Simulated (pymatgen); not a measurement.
# Li₂HClO seen with X-rays and with neutrons

Li₂HClO in the orthorhombic space group Pnma; a = 9.531 Å, b = 5.558 Å and c = 5.844 Å (computed by DFT). The two patterns below are simulations from the same structure, for X-rays of 1.39222 Å and neutrons of 2.52 Å (without magnetic scattering). The axis d doesn’t depend on the wavelength, so lines of the same planes stand at the same place.

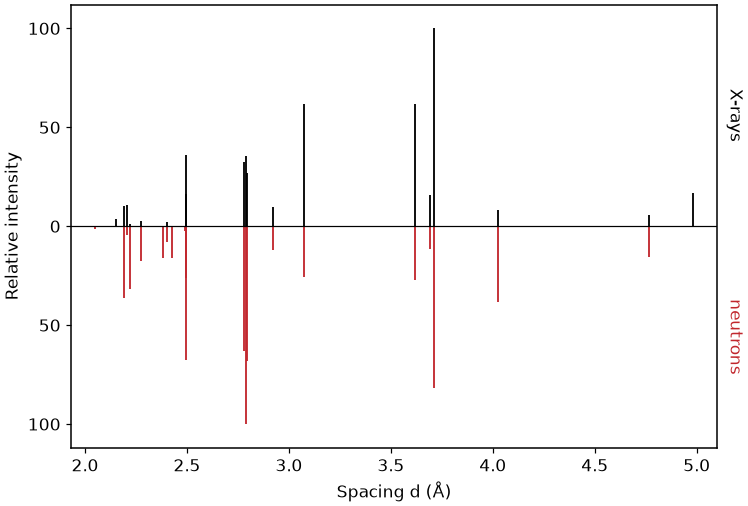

In the range that both cover, (111) (d = 3.710 Å) is the strongest line with X-rays and (301) (d = 2.791 Å) with neutrons. (301) goes from 35 % with X-rays to 100 % with neutrons. (211) goes from 62 % with X-rays to 26 % with neutrons. X-rays scatter from electrons, so Cl with 17 of them outweighs H with 1, and the atoms' scattering falls off towards small d. Neutrons scatter from nuclei, without such a fall-off, and with scattering lengths that have nothing to do with the number of electrons: 9.6 fm for Cl, 5.8 fm for O, −1.9 fm for Li and −3.7 fm for H. The negative sign of Li and H means a phase opposite to that of the other nuclei. The X-ray pattern was computed with the atoms at rest, the neutron pattern with B factors of 1.1 to 1.8 Å². Both patterns are scaled to their strongest line in the range shown; lines under about 1 % are missing. The run says nothing on whether this crystal structure is the stable one.

Measured cost of the runs behind these results (pymatgen, Li2HClO), all on 1 thread of Arm Neoverse N1, shared host:

| run | wall time |
| --- | --- |
| X-ray powder pattern | 2.2 s |
| neutron powder pattern | 2.3 s |
